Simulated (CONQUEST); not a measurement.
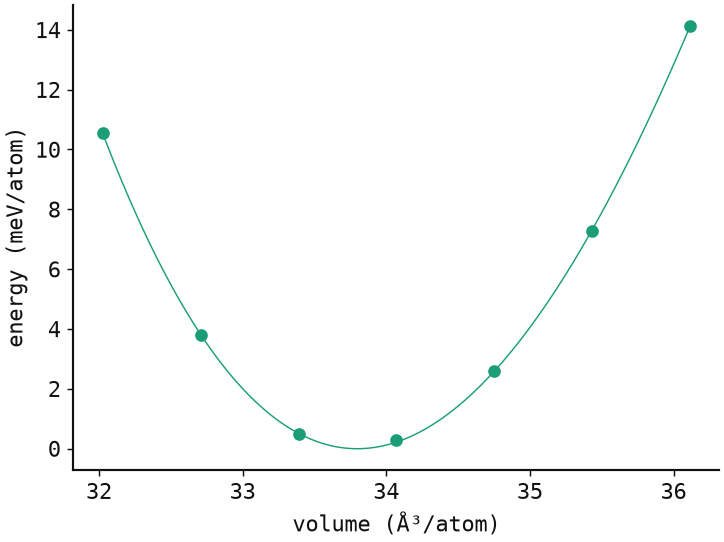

The picture above shows the energy against volume.

Computed with CONQUEST 1.3: DFT in numerical atomic orbitals with pseudopotentials, collinear spins; energies at scaled volumes of the given cell, shape and fractions fixed, counted from the fit's minimum, third-order Birch-Murnaghan fit. Level: PBE, collinear spin.

For which of these solids was it computed?
A. MnI₂, P-3m1 (No. 164)
B. CrClO, Pmmn (No. 59)
C. CrBrO, Pmmn (No. 59)

Answer. A, MnI₂: energy from 0.29 meV/atom to 14.14 meV/atom, V0 33.8 Å³/atom, B0 32.6 GPa. The others give: CrClO, energy from 0.49 meV/atom to 31.86 meV/atom, V0 16.52 Å³/atom, B0 113 GPa; CrBrO, energy from 0.47 meV/atom to 74.76 meV/atom, V0 18.27 Å³/atom, B0 97 GPa.

For CrBrO, limits of the calculation: shape and atomic fractions are frozen while scaling, which makes layered, chain and framework solids too stiff.

For CrClO, limits of the calculation: shape and atomic fractions are frozen while scaling, which makes layered, chain and framework solids too stiff.

For MnI₂, limits of the calculation: shape and atomic fractions are frozen while scaling, which makes layered, chain and framework solids too stiff.

Run times: 3 timed runs behind this (PBE equation of state) took 10 to 15 min of wall time each, on one thread of Intel Xeon 6975P-C (Granite Rapids) or Intel Xeon Platinum 8488C (Sapphire Rapids). The hosts were shared, so the times are rough.
